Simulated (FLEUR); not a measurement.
Consider CePRuO, space group P4/nmm.

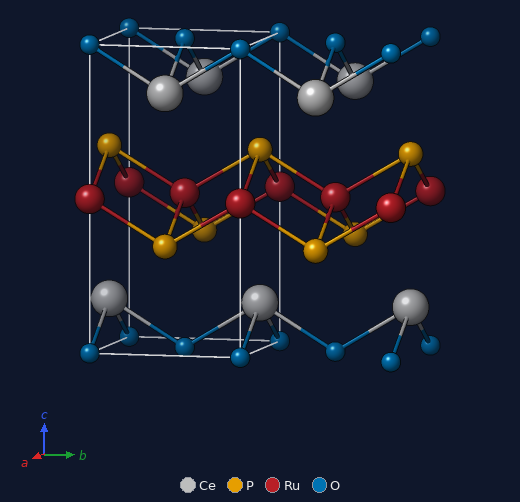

The structure (cerium light grey, phosphorus orange, ruthenium red, oxygen blue). 1×2×1 cells are drawn. Some periodic images of atoms are drawn too.

```xyz
8
Lattice="4.0209 0.0000 0.0000 0.0000 4.0209 0.0000 0.0000 0.0000 8.0192" Properties=species:S:1:pos:R:3 pbc="T T T"
Ce    0.0000    2.0104    6.8088
Ce    2.0104    0.0000    1.2104
P     2.0104    0.0000    5.1888
P     0.0000    2.0104    2.8304
Ru    0.0000    0.0000    4.0096
Ru    2.0104    2.0104    4.0096
O     2.0104    2.0104    0.0000
O     0.0000    0.0000    0.0000
```

Method: PBE with U = 6 eV on Ce f; all-electron FLAPW, Dirac cores, scalar-relativistic bands with spin-orbit coupling (FLEUR MaX-R8.1). Run with kmax 4.4 1/bohr, gmax 13.2 1/bohr, muffin tin radii Ce: 2.76, P: 1.7, Ru: 2.6, O: 1.56 bohr, lmax Ce: [10, 8], P: [6, 4], Ru: [10, 8], O: [6, 4], hist occupations, smearing width 0.05 eV, mixer Anderson, mixing 0.05, max iterations 120, stop 0.0001 me/bohr³, collinear spin, spin orbit on, 8×8×4 k-mesh, double counting FLL, axis [001], axis cartesian (0, 0, 1), seeded occupations f states of whole m, Hund's three rules, starting moments 1 -1 0 0 0 0 0 0 μB. Known weakness: open f shell state may not be lowest. The f shell was seeded by Hund's rules, so the run need not end in the lowest state; crystal-field states that mix several m can carry less. Only 2 starts were tried; other patterns of signs, canted and longer-period orders were not. Open f shells have many stationary orbital fillings, so the state need not be the lowest, and spin-only moments miss the orbital part.

Q: Give the orbital moment in the sphere, along the spin axis at this level of theory.

Opposed moments of equal size cancel, so the cell has no net moment. Symmetry leaves 4 kinds of site among the 8 atoms, and equivalent atoms carry values of equal size. Of the orbital moment in the sphere, along the spin axis by atom, the largest in size is -2.85 μB, on Ce1.

Orbital moment in the sphere, along the spin axis by atom:

```
atom  orbital moment in the sphere, along the spin axis (μB)
 Ce1                                                   -2.85
 Ce2                                                    2.85
  P3                                                    0.00
  P4                                                    0.00
 Ru5                                                    0.00
 Ru6                                                    0.00
  O7                                                    0.00
  O8                                                    0.00
```

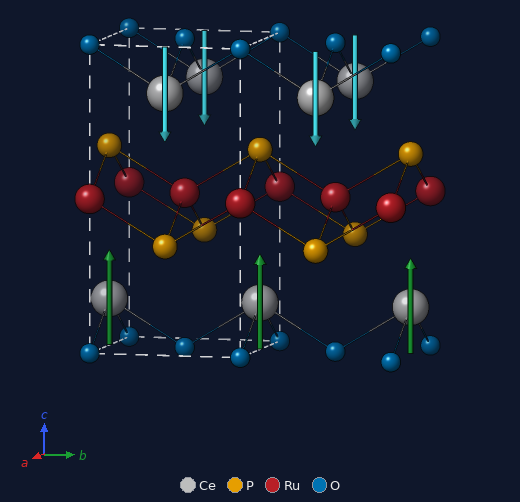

Orbital moment in the sphere, along the spin axis as arrows, the longest 2.85 μB. Up and down stand for the sign. Arrows give size and sign along the axis of quantisation, drawn up and down the page. The two directions have two colours. 1×2×1 cells are drawn.

Measured cost of this study's runs, whether or not they are used above (FLEUR, SCF, CePRuO, 8 atoms, k-mesh 8×8×4), all on 4 MPI ranks of Intel Xeon 6975P-C (Granite Rapids), shared host:

| level | runs | wall time |
| --- | --- | --- |
| PBE+U, LAPW, spin-polarised | 2 | 4.9 to 10 min each |
| PBE+U, LAPW, spin-orbit | 1 | 52 min |

[Logs and program files are shortened in this print: banners, set-up blocks, solver, clock and traceback lines can be left out without a mark of their own.]

[Logs are printed without paths, hosts, clocks, repeated set-up lines and the standing remarks that a program may print on its own settings, such as how far it seeks lower states.]

[Hosts, paths, dates, database ids (printed as entryN), source tags and the programs' standing remarks are cut or masked in the printed files.]

[Where a cell is said to come from a database of computed structures, the database is the Materials Project.]
